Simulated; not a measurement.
# ErNb2: what a guessed cell relaxes into, part 2 of 3

Aim: relax a trial structure of ErNb2 and see where it ends.

DFT PBE, scalar-relativistic, plane waves, PAW; 4f electrons in the core of a trivalent norm-conserving potential. Earlier steps stand in the parts before.

### Step 3. Rough relaxation on the coarse mesh

input.yaml reads:

```yaml
crystal:
  lattice:
    - [3.82260135, 0.0, 0.0]
    - [-1.91130068, 3.31046988, 0.0]
    - [0.0, 0.0, 4.28705835]
  atoms:
    - { symbol: Er, position: [0.0, 0.0, 0.0] }
    - { symbol: Nb, position: [0.33333333, 0.66666667, 0.5] }
    - { symbol: Nb, position: [0.66666667, 0.33333333, 0.5] }
basis:
  ecutwfc: 770
kpoints:
  mp_grid: { grid: [6, 6, 4] }
hamiltonian:
  xc: pbe
  pseudopotentials:
    kind: paw
    paw: { Er: "pseudopotentials/pbe/nc/lanthanide_3plus/Er.nc.paw" }
scf:
  occupations: { method: gaussian, width: 0.1 }
  lower_state_search: "off"
output:
  forces: true
  stress: true
  eigenvalues: true
relax:
  adjacent_minimum: "off"
  f_tol: 0.04
  max_steps: 70
  cell: { stress_tol: 0.4 }
```

Launch:

```bash
$ dft run input.yaml --threads 1 --pin off --max-ram 2560MiB --backend cpu --events-out ev --progress --plain --runs-dir out
```

What it wrote:

```text
Warning: RAYON_NUM_THREADS=1 ignored (pool sized by the plan → 1); use --threads N
Er: read from a norm-conserving record beside PAW files; such a site has no one-centre terms, and under a hybrid no exact exchange with its core (scaled_semilocal), whatever hamiltonian.pseudopotentials.frozen_core_exchange says
Engine: dft, x86_64-unknown-linux-gnu
Pseudopotentials: kind: paw
Pseudopotential: Er, nc, valence charge 11, recommended cutoff 761.918815 eV (normal), <dir>
Pseudopotential: Nb, paw, valence charge 13, recommended cutoff 420 eV (normal), Nb.paw
Functional definition: PBE
  parameter kappa = 0.804
  parameter beta = 0.06672455060314922
  exchange = pbe_x(kappa = kappa, mu = beta*pi^2/3)
  correlation = pbe_c(beta = beta)
Crystal: 3 atoms, lattice volume = 54.251 Å³
Basis set: ecut = 770 eV, 2605 PW (Γ), exchange–correlation on 72×72×80 points (8 copies of the dense FFT grid, shifted against one another)
Bands: 23, of which v1, the nominal top of the filled ones, is band 19 counted from 1 (18 counted from 0)
Symmetry: 24 space group operations
Space group: P6/mmm (ITA 191), of the structure as read, at distance tolerance 3.8e-5 Å
k-points: 21 of 144
Non-local potential: Er, projectors of the file, l = 0: 2, l = 1: 2, l = 2: 2, l = 3: 1
Non-local potential: Nb, projectors of the file, l = 0: 3, l = 1: 2, l = 2: 2, l = 3: 1
PAW form: soft (Blöchl's): semilocal exchange-correlation on the pseudo side does not see the compensation charge
PAW one-centre angular grid: Nb, 590 points (default); XC on 64 Gauss nodes
Initial density: superposition of atomic densities (chi_scale 0.1, normalization cell, long waves kept (reshape's long-wave potential 0.00 eV rms))
Initial wavefunctions: pseudopotential atomic-orbital guess
Functional: x = pbe(κ = 0.804, μ = 0.2195149727645171), c = pbe(β = 0.06672455060314922)
SCF iter   1: F=—  HF=-10328.822197 eV  |F-HF|=—  |Δ(HF+E_count)|=         —  Δρ=4.56e-2  dr2=9.75e-1  ethr=3.10e-3  ⟨swp⟩=5.5  Hψ=2024  notcnv=0
preconditioner: auto → Kerker (q_TF=auto, 2.560 Å⁻¹)  [metal: Δε(μ)=0.023 eV  Ē_g=4.443 eV  σ=0.100 eV  W_gap=0.13  n_scr=20 (ndim 8)  ℏωp=18.2 eV  f_vac=0.000  D(μ)=4.25/eV (n_scr^D=52)]
SCF iter   2: F=—  HF=-10328.581915 eV  |F-HF|=—  |Δ(HF+E_count)|=   2.40e-1  Δρ=2.28e-2  dr2=2.26e-1  ethr=2.64e-3  ⟨swp⟩=2.9  Hψ=1037  notcnv=0  defer=5
SCF iter   3: F=—  HF=-10328.537293 eV  |F-HF|=—  |Δ(HF+E_count)|=   4.46e-2  Δρ=6.71e-3  dr2=2.53e-2  ethr=6.09e-4  ⟨swp⟩=2.8  Hψ=940  notcnv=0  defer=5
SCF iter   4: F=—  HF=-10328.534709 eV  |F-HF|=—  |Δ(HF+E_count)|=   2.58e-3  Δρ=1.25e-3  dr2=6.96e-4  ethr=6.84e-5  ⟨swp⟩=2.7  Hψ=838  notcnv=0  defer=5
SCF iter   5: F=—  HF=-10328.534723 eV  |F-HF|=—  |Δ(HF+E_count)|=   1.42e-5  Δρ=1.84e-4  dr2=2.97e-5  ethr=1.88e-6  ⟨swp⟩=2.3  Hψ=776  notcnv=0  defer=5
SCF iter   6: F=—  HF=-10328.534721 eV  |F-HF|=—  |Δ(HF+E_count)|=   2.48e-6  Δρ=2.78e-5  dr2=3.78e-7  ethr=8.04e-8  ⟨swp⟩=2.0  Hψ=593  notcnv=0  defer=5
SCF iter   7: F=-10328.534721 eV  HF=-10328.534721 eV  |F-HF|=3.79e-9  |Δ(HF+E_count)|=   5.77e-8  Δρ=6.15e-6  dr2=2.20e-8  ethr=2.70e-10  ⟨swp⟩=7.4  Hψ=2218  notcnv=0
SCF 1 converged in 7 iterations: F = -10328.534721 eV  dr2 = 2.20e-8
relax step   1: F+E_penalty+E_count = -10328.53472056 eV  Δ(F+E_penalty+E_count) = +0.000e0 eV  max|allowed force component| = 3.824e-16 eV/Å  Δτ_max = 0.0000 Å  P = +45.761 GPa  Ω = 54.251 Å³  (7 SCF iters, dr2 threshold 1.00e-7 eV, accepted)
Crystal: 3 atoms, lattice volume = 60.886 Å³
Basis set: ecut = 770 eV, 2953 PW (Γ), exchange–correlation on 72×72×80 points (8 copies of the dense FFT grid, shifted against one another)
Initial density: handed on by an earlier stage of this run
Initial wavefunctions: those handed on with the density
iter 1 solved again at ethr=7.10e-5 eV; its pass at ethr=3.10e-3 eV (dr2=2.63e-2 eV) is discarded
SCF iter   1: F=—  HF=-10330.148495 eV  |F-HF|=—  |Δ(HF+E_count)|=         —  Δρ=7.18e-3  dr2=2.63e-2  ethr=7.10e-5  ⟨swp⟩=1.1  Hψ=3128  notcnv=0
preconditioner: auto → Kerker (q_TF=auto, 2.511 Å⁻¹)  [metal: Δε(μ)=0.033 eV  Ē_g=3.882 eV  σ=0.100 eV  W_gap=0.18  n_scr=20 (ndim 8)  ℏωp=17.2 eV  f_vac=0.000  D(μ)=2.66/eV (n_scr^D=20)]
SCF iter   2: F=—  HF=-10330.146511 eV  |F-HF|=—  |Δ(HF+E_count)|=   1.98e-3  Δρ=4.26e-3  dr2=9.36e-3  ethr=7.10e-5  ⟨swp⟩=1.0  Hψ=483  notcnv=0
SCF iter   3: F=—  HF=-10330.145155 eV  |F-HF|=—  |Δ(HF+E_count)|=   1.36e-3  Δρ=6.63e-4  dr2=3.30e-4  ethr=2.53e-5  ⟨swp⟩=2.1  Hψ=634  notcnv=0
SCF iter   4: F=—  HF=-10330.145128 eV  |F-HF|=—  |Δ(HF+E_count)|=   2.76e-5  Δρ=1.47e-4  dr2=1.38e-5  ethr=8.91e-7  ⟨swp⟩=2.6  Hψ=677  notcnv=0
SCF iter   5: F=—  HF=-10330.145127 eV  |F-HF|=—  |Δ(HF+E_count)|=   1.10e-6  Δρ=2.36e-5  dr2=5.98e-7  ethr=3.73e-8  ⟨swp⟩=2.0  Hψ=604  notcnv=0
SCF iter   6: F=-10330.145127 eV  HF=-10330.145127 eV  |F-HF|=4.11e-9  |Δ(HF+E_count)|=   7.01e-8  Δρ=4.63e-6  dr2=1.50e-8  ethr=8.11e-10  ⟨swp⟩=5.9  Hψ=2129  notcnv=0
SCF 2 converged in 6 iterations: F = -10330.145127 eV  dr2 = 1.50e-8
relax step   2: F+E_penalty+E_count = -10330.14512671 eV  Δ(F+E_penalty+E_count) = -1.610e0 eV  max|allowed force component| = 3.331e-16 eV/Å  Δτ_max = 0.0000 Å  P = +22.645 GPa  Ω = 60.886 Å³  energy of the carried Pulay correction = -1.873e-4 eV  (6 SCF iters, dr2 threshold 3.00e-7 eV, accepted)
Crystal: 3 atoms, lattice volume = 65.692 Å³
Basis set: ecut = 770 eV, 3223 PW (Γ), exchange–correlation on 72×72×80 points (8 copies of the dense FFT grid, shifted against one another)
iter 1 solved again at ethr=1.55e-4 eV; its pass at ethr=3.10e-3 eV (dr2=5.73e-2 eV) is discarded
SCF iter   1: F=—  HF=-10331.084584 eV  |F-HF|=—  |Δ(HF+E_count)|=         —  Δρ=7.24e-3  dr2=5.69e-2  ethr=1.55e-4  ⟨swp⟩=1.0  Hψ=3096  notcnv=0
preconditioner: auto → Resta (q_TF=auto, 2.479 Å⁻¹)  ε∞=23.3  [insulator: Δε(μ)=0.203 eV  Ē_g=3.498 eV  σ=0.100 eV  W_gap=0.60  n_scr=20 (ndim 8)  ℏωp=16.5 eV  f_vac=0.000  D(μ)=1.56/eV (n_scr^D=8)  ε∞_Penn≈23.3]
SCF iter   2: F=—  HF=-10331.078979 eV  |F-HF|=—  |Δ(HF+E_count)|=   5.61e-3  Δρ=3.96e-3  dr2=1.46e-2  ethr=1.54e-4  ⟨swp⟩=1.3  Hψ=494  notcnv=0
SCF iter   3: F=—  HF=-10331.077434 eV  |F-HF|=—  |Δ(HF+E_count)|=   1.54e-3  Δρ=8.35e-4  dr2=5.64e-4  ethr=3.93e-5  ⟨swp⟩=2.1  Hψ=588  notcnv=0
SCF iter   4: F=—  HF=-10331.077436 eV  |F-HF|=—  |Δ(HF+E_count)|=   1.48e-6  Δρ=1.41e-4  dr2=1.64e-5  ethr=1.52e-6  ⟨swp⟩=2.0  Hψ=702  notcnv=0
SCF iter   5: F=—  HF=-10331.077431 eV  |F-HF|=—  |Δ(HF+E_count)|=   5.25e-6  Δρ=2.65e-5  dr2=1.01e-6  ethr=4.42e-8  ⟨swp⟩=2.0  Hψ=660  notcnv=0
SCF iter   6: F=-10331.077430 eV  HF=-10331.077430 eV  |F-HF|=1.31e-8  |Δ(HF+E_count)|=   2.57e-7  Δρ=6.60e-6  dr2=3.63e-8  ethr=8.11e-10  ⟨swp⟩=6.6  Hψ=2272  notcnv=0
SCF 3 converged in 6 iterations: F = -10331.077430 eV  dr2 = 3.63e-8
relax step   3: F+E_penalty+E_count = -10331.07743024 eV  Δ(F+E_penalty+E_count) = -9.323e-1 eV  max|allowed force component| = 2.714e-16 eV/Å  Δτ_max = 0.0000 Å  P = +8.744 GPa  Ω = 65.692 Å³  energy of the carried Pulay correction = -3.060e-4 eV  (6 SCF iters, dr2 threshold 3.00e-7 eV, accepted)
[... from here on, the SCF cycles and remarks between the steps are left out ...]
relax step   4: F+E_penalty+E_count = -10331.58772784 eV  Δ(F+E_penalty+E_count) = -5.103e-1 eV  max|allowed force component| = 3.947e-16 eV/Å  Δτ_max = 0.0000 Å  P = +1.175 GPa  Ω = 67.683 Å³  energy of the carried Pulay correction = -3.468e-4 eV  (6 SCF iters, dr2 threshold 3.00e-7 eV, accepted)
relax step   5: F+E_penalty+E_count = -10331.80398943 eV  Δ(F+E_penalty+E_count) = -2.163e-1 eV  max|allowed force component| = 3.701e-16 eV/Å  Δτ_max = 0.0000 Å  P = -0.394 GPa  Ω = 67.024 Å³  energy of the carried Pulay correction = -3.250e-4 eV  (6 SCF iters, dr2 threshold 3.00e-7 eV, accepted)
relax step   6: F+E_penalty+E_count = -10331.90664314 eV  Δ(F+E_penalty+E_count) = -1.027e-1 eV  max|allowed force component| = 2.837e-16 eV/Å  Δτ_max = 0.0000 Å  P = +0.320 GPa  Ω = 65.437 Å³  energy of the carried Pulay correction = -2.807e-4 eV  (6 SCF iters, dr2 threshold 3.00e-7 eV, accepted)
relax step   7: F+E_penalty+E_count = -10331.92349586 eV  Δ(F+E_penalty+E_count) = -1.685e-2 eV  max|allowed force component| = 1.974e-16 eV/Å  Δτ_max = 0.0000 Å  P = +0.379 GPa  Ω = 65.114 Å³  energy of the carried Pulay correction = -2.704e-4 eV  (6 SCF iters, dr2 threshold 3.00e-7 eV, accepted)
relax step   8: F+E_penalty+E_count = -10331.93135169 eV  Δ(F+E_penalty+E_count) = -7.856e-3 eV  max|allowed force component| = 1.110e-16 eV/Å  Δτ_max = 0.0000 Å  P = +0.513 GPa  Ω = 64.900 Å³  energy of the carried Pulay correction = -2.626e-4 eV  (6 SCF iters, dr2 threshold 3.00e-7 eV, accepted)
relax step   9: F+E_penalty+E_count = -10331.95181161 eV  Δ(F+E_penalty+E_count) = -2.046e-2 eV  max|allowed force component| = 1.419e-16 eV/Å  Δτ_max = 0.0000 Å  P = +0.478 GPa  Ω = 64.705 Å³  energy of the carried Pulay correction = -2.535e-4 eV  (6 SCF iters, dr2 threshold 3.00e-7 eV, accepted)
relax step  10: F+E_penalty+E_count = -10331.98890954 eV  Δ(F+E_penalty+E_count) = -3.710e-2 eV  max|allowed force component| = 1.264e-16 eV/Å  Δτ_max = 0.0000 Å  P = +0.684 GPa  Ω = 64.187 Å³  energy of the carried Pulay correction = -2.339e-4 eV  (6 SCF iters, dr2 threshold 3.00e-7 eV, accepted)
relax step  11: F+E_penalty+E_count = -10331.93696745 eV  Δ(F+E_penalty+E_count) = +5.194e-2 eV  max|allowed force component| = 1.480e-16 eV/Å  Δτ_max = 0.0000 Å  P = +0.175 GPa  Ω = 63.319 Å³  energy of the carried Pulay correction = -2.052e-4 eV  (6 SCF iters, dr2 threshold 3.00e-7 eV, rejected (line search))
relax step  12: F+E_penalty+E_count = -10332.00288720 eV  Δ(F+E_penalty+E_count) = -1.398e-2 eV  max|allowed force component| = 1.110e-16 eV/Å  Δτ_max = 0.0000 Å  P = -1.161 GPa  Ω = 65.042 Å³  energy of the carried Pulay correction = -2.537e-4 eV  (7 SCF iters, accepted)
relax step  13: F+E_penalty+E_count = -10332.00269823 eV  Δ(F+E_penalty+E_count) = +1.890e-4 eV  max|allowed force component| = 9.252e-17 eV/Å  Δτ_max = 0.0000 Å  P = +0.576 GPa  Ω = 63.519 Å³  energy of the carried Pulay correction = -2.128e-4 eV  (6 SCF iters, dr2 threshold 3.00e-7 eV, rejected (line search))
relax step  14: F+E_penalty+E_count = -10332.01229187 eV  Δ(F+E_penalty+E_count) = -9.405e-3 eV  max|allowed force component| = 1.480e-16 eV/Å  Δτ_max = 0.0000 Å  P = +0.404 GPa  Ω = 63.957 Å³  energy of the carried Pulay correction = -2.256e-4 eV  (6 SCF iters, accepted)
relax step  15: F+E_penalty+E_count = -10332.01285212 eV  Δ(F+E_penalty+E_count) = -5.602e-4 eV  max|allowed force component| = 1.665e-16 eV/Å  Δτ_max = 0.0000 Å  P = -0.098 GPa  Ω = 64.139 Å³  energy of the carried Pulay correction = -2.298e-4 eV  (6 SCF iters, dr2 threshold 3.00e-7 eV, accepted)
relax step  16: F+E_penalty+E_count = -10332.11214054 eV  Δ(F+E_penalty+E_count) = -9.929e-2 eV  max|allowed force component| = 1.974e-16 eV/Å  Δτ_max = 0.0000 Å  P = +1.309 GPa  Ω = 64.139 Å³  stress off target by 1.84e0 GPa  SCF on the basis re-selected at this cell (its energy is not comparable with the rows above)  (6 SCF iters)
relax step  17: F+E_penalty+E_count = -10332.11643671 eV  Δ(F+E_penalty+E_count) = -4.296e-3 eV  max|allowed force component| = 1.079e-16 eV/Å  Δτ_max = 0.0000 Å  P = -0.002 GPa  Ω = 64.805 Å³  energy of the carried Pulay correction = -1.607e-5 eV  (6 SCF iters, dr2 threshold 3.00e-7 eV, accepted)
iter 1 solved again at ethr=2.10e-8 eV; its pass at ethr=3.10e-3 eV (dr2=7.78e-6 eV) is discarded
SCF iter   1: F=—  HF=-10332.116454 eV  |F-HF|=—  |Δ(HF+E_count)|=         —  Δρ=8.21e-6  dr2=1.85e-9  ethr=2.10e-8  ⟨swp⟩=3.8  Hψ=3466  notcnv=0
preconditioner: auto → none  [insulator: Δε(μ)=0.211 eV  Ē_g=3.008 eV  σ=0.100 eV  W_gap=0.71  n_scr=8 (ndim 8)  ℏωp=16.6 eV  f_vac=0.000  D(μ)=3.03/eV (n_scr^D=26)  ε∞_Penn≈31.6]
SCF iter   2: F=—  HF=-10332.116455 eV  |F-HF|=—  |Δ(HF+E_count)|=   1.15e-6  Δρ=4.14e-6  dr2=7.38e-10  ethr=4.99e-12  ⟨swp⟩=2.9  Hψ=1006  notcnv=0
iter 3 did not close the SCF: its close was put off for the readings that it lacked (scf_convergence_deferred on its scf_iter line)
SCF iter   3: F=-10332.116455 eV  HF=-10332.116455 eV  |F-HF|=2.37e-9  |Δ(HF+E_count)|=   2.00e-8  Δρ=1.49e-6  dr2=4.35e-10  ethr=1.99e-12  ⟨swp⟩=2.0  Hψ=700  notcnv=0
iter 4 did not close the SCF: its close was put off for the readings that it lacked (scf_convergence_deferred on its scf_iter line)
SCF iter   4: F=-10332.116455 eV  HF=-10332.116455 eV  |F-HF|=3.64e-12  |Δ(HF+E_count)|=   2.64e-9  Δρ=1.29e-7  dr2=8.42e-12  ethr=1.18e-12  ⟨swp⟩=2.0  Hψ=611  notcnv=0
iter 5 did not close the SCF: its close was put off for the readings that it lacked (scf_convergence_deferred on its scf_iter line)
SCF iter   5: F=-10332.116455 eV  HF=-10332.116455 eV  |F-HF|=0.00e0  |Δ(HF+E_count)|=  7.28e-12  Δρ=3.67e-8  dr2=8.89e-13  ethr=1.00e-12  ⟨swp⟩=1.0  Hψ=483  notcnv=0
iter 6 did not close the SCF: its close was put off for the readings that it lacked (scf_convergence_deferred on its scf_iter line)
SCF iter   6: F=-10332.116455 eV  HF=-10332.116455 eV  |F-HF|=3.64e-12  |Δ(HF+E_count)|=    0.00e0  Δρ=9.25e-9  dr2=2.44e-14  ethr=1.00e-12  ⟨swp⟩=1.0  Hψ=483  notcnv=0
SCF iter   7: F=-10332.116455 eV  HF=-10332.116455 eV  |F-HF|=0.00e0  |Δ(HF+E_count)|=  1.82e-12  Δρ=2.44e-9  dr2=3.88e-15  ethr=1.00e-12  ⟨swp⟩=1.3  Hψ=1059  notcnv=0
SCF 18 converged in 7 iterations: F = -10332.116455 eV  dr2 = 3.88e-15
relax step  18: F+E_penalty+E_count = -10332.11645530 eV  Δ(F+E_penalty+E_count) = -1.860e-5 eV  max|allowed force component| = 7.093e-17 eV/Å  Δτ_max = 0.0000 Å  P = -0.002 GPa  Ω = 64.805 Å³  stress off target by 8.74e-3 GPa  SCF on the basis re-selected at this cell (its energy is not comparable with the rows above)  (7 SCF iters)
basis re-selected at this cell: Δ(F+E_penalty+E_count) = -1.860e-5 eV, ΔP = +0.000 GPa vs the last step (what re-selecting the basis moved, of the pressure what is left beyond the Pulay correction that the steps carried, after the strain that the cell walked since its last selection, with what the two solves' SCF thresholds leave and, on support functions, any second-order correction that the steps lacked; it is no measure of the basis error at this ecutwfc). This SCF's stress stands 8.74e-3 GPa from its target on what of the cell is left free (relax.cell.stress_tol is 4.00e-1 GPa) and its largest allowed force component is 7.09e-17 eV/Å (relax.f_tol is 4.00e-2 eV/Å): within both
SCF converged after 7 iterations
Free energy (F): -10332.116455 eV
Harris-Foulkes:  -10332.116455 eV  (|F-HF|=0.00e0)
Internal energy: -10332.101323 eV  (E = F + TS)
E sigma→0 (E₀):  -10332.108889 eV
Entropy (-TS):   -0.015133 eV (-5.044 meV/atom)
Fermi energy:    15.132683 eV
--- Per-component energies (eV) ---
  E_band       = -306.881531
  E_kinetic    = 1092.059103
  E_local      = -2096.721258  (includes V_loc(G=0)·N_el)
  E_nonlocal   = 235.260007
  E_hartree    = 655.202868
  E_xc         = -663.906210
  E_vxc        = -632.448306  (∫ρ·V_xc dr)
  E_paw        = -6146.947742  (= ΣΔE_a)
  E_vpaw       = -215.436813  (= ΣTr[D̂ρ^β])
  E_aug_tail   = 0.000002  (compensation charges beyond the density's cutoff)
  E_ewald      = -3407.048091
  E_smearing   = -0.015133  (= −TS)
  E_closure    = 0.000000  (closes the sum)
  Σ components = -10332.116455   (vs F -10332.116455, Δ=0.00e0)
--- Forces (eV/Å), atoms counted from 1 ---
  atom   1  Er    -0.00000000     0.00000000     0.00000000
  atom   2  Nb    -0.00000000     0.00000000     0.00000000
  atom   3  Nb     0.00000000    -0.00000000     0.00000000
  max |Σ_I F_I| component: 1.85e-17 eV/Å
--- Stress (GPa, compression-positive) ---
        0.001949      -0.000000       0.000000
       -0.000000       0.001949       0.000000
        0.000000       0.000000      -0.008736
  P = ⅓ Tr σ = -0.0016 GPa (-0.016 kbar)
--- Band table (eV; the first three rows and the last of 21) ---
  k-point 0: bands = ["-39.9500", "-39.7829", "-35.2073", "-16.2550", "-16.2550", "-15.8118", "-15.6681", "-15.6371", "-15.6371", "-9.1463", "-9.1463", "-8.6433", "8.9036", "12.1274", "13.8694", "14.1285", "14.1285", "14.1669", "14.1669", "16.0921", "16.0921", "16.1570", "16.4734"]
  k-point 1: bands = ["-39.9274", "-39.7621", "-35.1712", "-16.2249", "-16.2249", "-16.0560", "-15.8885", "-15.6112", "-15.6112", "-9.1787", "-9.0912", "-9.0912", "10.2551", "12.9461", "12.9461", "13.2699", "13.5351", "13.5351", "15.3834", "15.3834", "15.8924", "16.2295", "16.2295"]
  k-point 2: bands = ["-39.9047", "-39.7412", "-35.1348", "-16.2916", "-16.1946", "-16.1946", "-16.1021", "-15.5851", "-15.5851", "-9.6690", "-9.0351", "-9.0351", "12.0308", "12.0308", "12.4628", "12.9143", "12.9143", "13.3352", "15.4744", "15.4744", "15.5034", "15.5034", "19.5888"]
  k-point 20: bands = ["-39.8235", "-39.8235", "-35.1345", "-16.2843", "-16.2021", "-16.2021", "-15.8930", "-15.8930", "-15.4969", "-9.6467", "-9.0328", "-9.0328", "11.4744", "13.2480", "13.2480", "13.2681", "13.4033", "13.4033", "14.8398", "14.8398", "16.5073", "16.6863", "16.6863"]
--- Relaxed structure (16 steps of the walk, 14 accepted, 2 SCFs on fresh bases) ---
  F+E_penalty+E_count = -10332.11645530 eV   max|allowed force component| = 7.093e-17 eV/Å   (the final SCF, on the basis selected at the relaxed cell)
  cell:  # Å, volume = 64.8049 Å³
    - [4.926321740208906, 3.7202587767874357e-9, -2.268873432135881e-34]
    - [-2.463160873326292, 4.266319772376347, 1.1635557921312354e-36]
    - [-2.5445480430931727e-34, 0.0, 3.0834118044214067]
  atoms:
    - { symbol: Er, position: [-6.236206622546505e-34, -1.8220693119521048e-34, 0.0] }
    - { symbol: Nb, position: [0.33333333333333326, 0.6666666666666665, 0.49999999999999994] }
    - { symbol: Nb, position: [0.6666666666666665, 0.33333333333333326, 0.49999999999999994] }
```

Run time: 2.4 min. Hardware: 1 thread of Intel Xeon at 2.50GHz (Skylake/Cascade Lake), shared host; peak memory 0.42 GiB.

Relaxation path:

```
step  E - E(step 1) (eV/cell)  largest force component (eV/Å)  pressure (GPa)  volume (Å³)
   1                   0.0000                          0.0000           45.76        54.25
   2                  -1.6104                          0.0000           22.65        60.89
   3                  -2.5427                          0.0000            8.74        65.69
   4                  -3.0530                          0.0000            1.18        67.68
   5                  -3.2693                          0.0000           -0.39        67.02
   6                  -3.3719                          0.0000            0.32        65.44
   7                  -3.3888                          0.0000            0.38        65.11
   8                  -3.3966                          0.0000            0.51        64.90
   9                  -3.4171                          0.0000            0.48        64.70
  10                  -3.4542                          0.0000            0.68        64.19
  11                  -3.4022                          0.0000            0.18        63.32
  12                  -3.4682                          0.0000           -1.16        65.04
  13                  -3.4680                          0.0000            0.58        63.52
  14                  -3.4776                          0.0000            0.40        63.96
  15                  -3.4781                          0.0000           -0.10        64.14
  16                  -3.5774                          0.0000            1.31        64.14
  17                  -3.5817                          0.0000            0.00        64.80
  18                  -3.5817                          0.0000            0.00        64.80
```

Step 1 is the start. Steps 16, 18 each repeat the geometry before them on a plane-wave basis chosen anew, so the energy can jump there without any move. Steps 11, 13 were tried and not accepted.

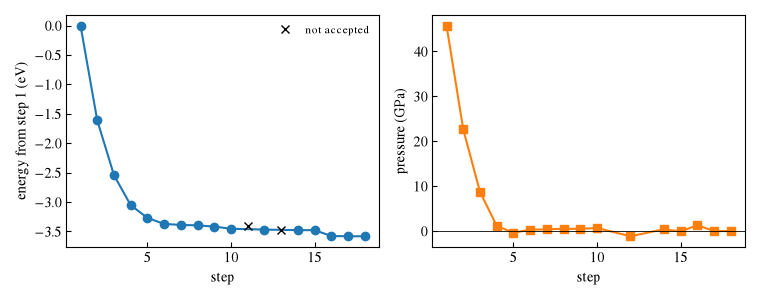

Energy and pressure along the relaxation.

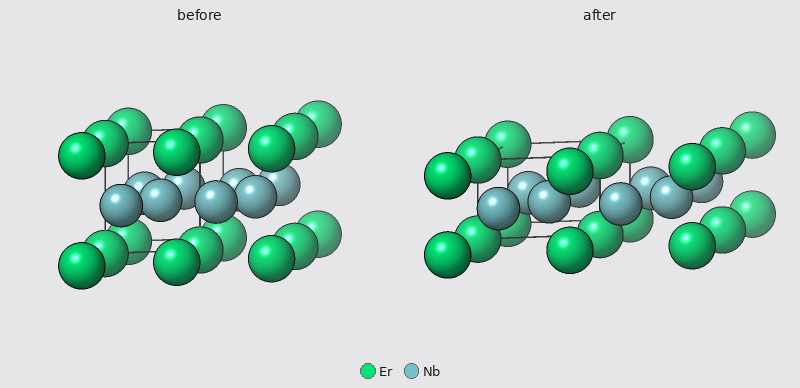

The structure before (left) and after (right) the relaxation, drawn at the same scale.

|  | before | after | change |
| --- | --- | --- | --- |
| a (Å) | 3.823 | 4.926 | +28.9 % |
| b (Å) | 3.823 | 4.926 | +28.9 % |
| c (Å) | 4.287 | 3.083 | -28.1 % |
| volume (Å³/atom) | 18.08 | 21.60 | +19.5 % |
| shortest distance (Å) | 2.207 | 2.844 | +28.9 % |
| space group (0.01 Å) | P6/mmm | P6/mmm | same |

The run keeps the 24 symmetry operations of the start, so it could not have lowered the symmetry.

(Continued in part 3 of 3.)
